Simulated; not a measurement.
# Predicting a coupling of KFe2Se2 from a short series in U

How does one exchange coupling of KFe2Se2 follow the Hubbard U? One row of the series is withheld as a test of the fit.

Calculated with an electronic-structure code; PBEsol with U = 4.5 eV on Fe d; plane-wave spin-polarised DFT, collinear, default PAW files, exchange couplings from one run's states.

In doubt: couplings from runs with rigid moments are approximate, which bears on exchange couplings and what follows from them; warnings of the run leave room for a lower electronic state (in some of the runs), so energies may not be the lowest and differences between runs may mislead.

**1. The structure**

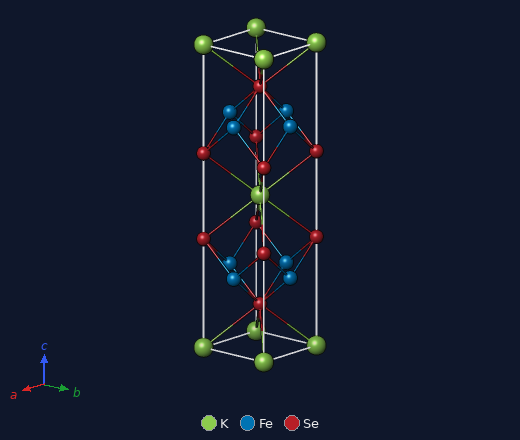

The cell as given, from a free direction (potassium green, iron blue, selenium red). This picture shows the conventional cell, with its axes. Some periodic images of atoms are drawn too.

**2. The reference run**

File input.yaml:

```yaml
crystal:
  lattice:
    - [-1.891779, 1.891779, 7.453237]
    - [1.891779, -1.891779, 7.453237]
    - [1.891779, 1.891779, -7.453237]
  atoms:
    - { symbol: K, position: [0.0, 0.0, 0.0] }
    - { symbol: Fe, position: [0.75, 0.25, 0.5], spin: 3.1 }
    - { symbol: Fe, position: [0.25, 0.75, 0.5], spin: 3.1 }
    - { symbol: Se, position: [0.641183, 0.641183, 0.0] }
    - { symbol: Se, position: [0.358817, 0.358817, 0.0] }
magnetization:
  spin_polarized: true
kpoints:
  mp_grid: { grid: [10, 10, 10] }
  band_path:
    path:
      - [0.0, 0.0, 0.0]
      - [0.0, 0.0, 0.5]
      - [0.25, 0.25, 0.25]
      - [0.0, 0.5, 0.0]
      - [0.0, 0.0, 0.0]
      - [0.5, 0.5, -0.5]
      - [0.2661061206, 0.7338938794, -0.2661061206]
    npoints: 11
hamiltonian:
  xc: pbesol
  hubbard:
    sites: [{ species: Fe, l: d, u_eff: 4.5, starting_ns: occupation_matrices }]
    projectors: ortho-atomic
scf:
  occupations: { method: fermi_dirac, width: 0.05 }
  lower_state_search: "off"
output:
  write_bands: true
  eigenstates:
    nscf_kmesh: { grid: [10, 10, 10] }
    top_band: c74
    exchange_couplings: { magnetic: [{ species: Fe }], moments: rigid }
checkpoint:
  read: ground.run
```

The run is started by

```console
$ dft run input.yaml --threads 4 --pin off --max-ram 8192MiB --backend cpu --events-out ev --progress --plain --runs-dir out
```

Numbers of over 12 decimals in the logs are rounded to 6 here.

Output:

```text
[...]
k-point 0 ↑: bands = [... 33 lower, 5.8912, 6.4398, 7.5668, 7.5668, 8.2681, 9.6007, 9.6007, 10.5590, ... 7 higher]
  k-point 1 ↑: bands = [... 33 lower, 5.8839, 6.0431, 7.1960, 7.6213, 8.3420, 8.9608, 9.1562, 11.4325, ... 7 higher]
  k-point 2 ↑: bands = [... 33 lower, 5.5301, 5.7547, 6.5065, 7.6431, 8.2850, 8.3544, 8.4309, 12.4417, ... 7 higher]
  k-point 101 ↓: bands = [... 33 lower, 9.9818, 11.0110, 12.3644, 12.9525, 12.9525, 13.1558, 13.1558, 13.2216, ... 7 higher]
Occupation matrices written to <dir>
[key lines of the parts left out:]
SCF converged after 14 iterations
Magnetization: 6.9276 μB (39.9638 up, 33.0362 down)
Free energy (F): -21260.149484 eV
Fermi energy:    9.619604 eV
```

Wall time 98 s (4 threads of Arm Neoverse V2, shared host); peak memory 1.9 GiB; 6.4 min of CPU time.

The state is ferromagnetic, the couplings are taken by the formula for rigid moments, and E = −Σ J_ij e_i·e_j over ordered pairs of unit vectors. The series follows the Fe–Fe pairs at 3.78 Å that are the strongest in this run. The other runs read the same saved state with another U_eff and converge it again.

**3. The series**

| U (eV) | J (meV) | mean-field temperature (K) | largest moment (μB) | cheapest rotation on the mesh | gap |
| --- | --- | --- | --- | --- | --- |
| 2.25 | -15.1 | 752 | 3.01 | negative | none |
| 3.38 | ? | ? | ? | ? | ? |
| 4.5 | -9.048 | 430 | 3.10 | negative | none |
| 5.62 | -5.762 | 279 | 3.12 | negative | none |
| 6.75 | -3.857 | 225 | 3.14 | negative | none |

The cheapest rotation is the lowest energy of a small turn of the moments; a negative one marks a state that is not the lowest by its couplings. Wanted: J at U = 3.38 eV.

**4. The fit**

As a first guess: antiferromagnetic exchange by virtual hops, direct or through an anion, goes as t²/(U + Δ) in its simplest form, with a hopping t and an offset Δ that U does not change. Then 1/|J| is a straight line in U: 1/|J| = a + b U.

| x = U | y = 1/\|J\| | x − x̄ | y − ȳ | fit |
| --- | --- | --- | --- | --- |
| 2.25 | 0.06623 | -2.53 | -0.0862 | 0.04767 |
| 4.5 | 0.1105 | -0.280 | -0.0419 | 0.1408 |
| 5.62 | 0.1736 | 0.840 | 0.0212 | 0.1872 |
| 6.75 | 0.2593 | 1.97 | 0.107 | 0.2339 |

With x̄ = 4.78 and ȳ = 0.1524, least squares gives b = Σ(x − x̄)(y − ȳ)/Σ(x − x̄)² = 0.04139 and a = ȳ − b x̄ = -0.04547. At x = 3.38 the line gives y = 0.09444, so J = -10.6 meV.

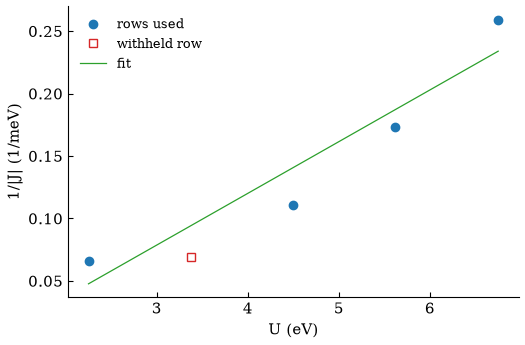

The straight-line fit, with the withheld run beside it.

**5. Outcome**

| Quantity | Value |
| --- | --- |
| J predicted by the fit | -10.6 meV |
| J of the withheld run | -14.5 meV |
| mean-field temperature of the withheld run | 800 K |
| largest moment of the withheld run | 3.07 μB |
| its cheapest rotation and gap | negative, none |

The fit predicts -10.6 meV, and the withheld run gave -14.5 meV: a miss of 27 %. The line holds the rows used within 39 % of J, so this law does not describe the series. No offset Δ is read from this fit. A straight line in J itself holds these rows as well or better (within 12 %), so the series does not single out the hopping form. In 5 of the 5 runs the program gave no Tyablikov temperature (state not lowest). In every row the state is not the lowest by its own couplings, so another order may lie lower. At 5.62 and 6.75 another pair is stronger than the one followed. Where the cheapest rotation is negative the state is not the lowest by its own couplings, or nearly so, and the mean-field temperature can be that of another order; the fit is made on J alone. At constrained moments the reference run gives -10.3 meV for these pairs.

What this leaves open: Couplings at rigid moments can miss size and sign. Temperatures are mean-field values for classical spins, which lie above the model's own transition. Against total energies, these couplings put the other orders at 4.1 meV («antiferro q=(0,1/2,0) +−+−», self-consistent 4.8), -47 meV («antiferro q=(0,0,1/2) +−+−», self-consistent 16) and 60 meV («antiferro +−», self-consistent 169) a magnetic atom above «ferro ++» (free energies at a smearing of 0.05 eV; pairs out to 11.4 Å, the last 1 Å of which moves the sums by up to 3.9 meV; q in fractions of the reciprocal vectors of the smallest cell). The cell is a computed entry of a database, at its computed volume; whether it is the phase that this substance takes at low temperature was not checked, so the results belong to this structure alone. Left out of this account: 1 Monte Carlo run that failed a check (kept pairs that miss the full mean field or do not join the spins in all directions, a cold end out of equilibrium, or a doubtful anisotropy). The program's own search for lower states was off in the run that this rests on. This state has no gap, for one spin at least. Whether the real crystal is a metal was not checked: correlation or a distortion that this level or cell lacks can open a gap in such compounds, and a U can create order in a metal.

[Logs and program files are shortened in this print: banners, set-up blocks, solver, clock and traceback lines can be left out without a mark of their own.]

[Logs are printed without paths, hosts, clocks, repeated set-up lines and the standing remarks that a program may print on its own settings, such as how far it seeks lower states.]

[Hosts, paths, dates, database ids (printed as entryN), source tags and the programs' standing remarks are cut or masked in the printed files.]

[Where a cell is said to come from a database of computed structures, the database is the Materials Project.]
